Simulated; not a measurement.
# Atomic motion in the optical modes of Ga₂O₃

Ga₂O₃ in the monoclinic space group C2/m. Drawn are two of the zone-centre modes. The arrows give direction and relative size of each atom's displacement. Modes computed with PBE by linear response (a plane-wave cutoff of 420 eV and 8 × 8 × 4 k-points), at the computed lattice constants.

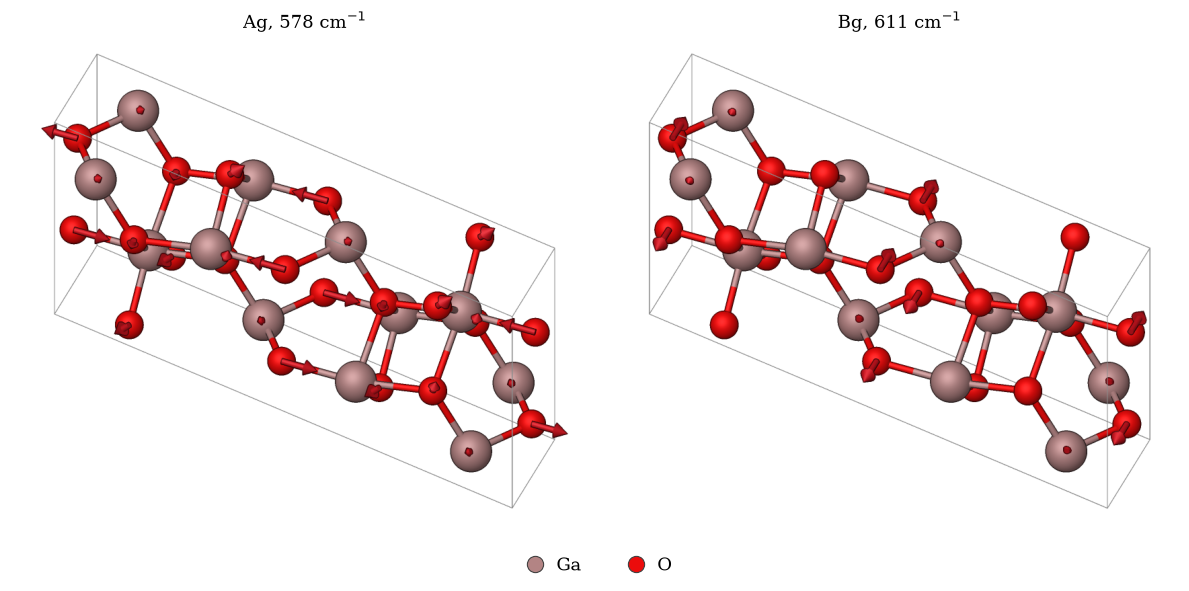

- The Ag mode at 578 cm⁻¹: O has 88 % of the kinetic energy.
- The Bg mode at 611 cm⁻¹: O has 86 % of the kinetic energy.

Run time: 38 s on 1 × NVIDIA GB200 (shared by up to 2 runs) with 16 threads of Arm Neoverse V2, shared host (DFPT phonons, PBE, Ga2O3, 10 atoms, k-mesh 8×8×4, cutoff 420 eV).
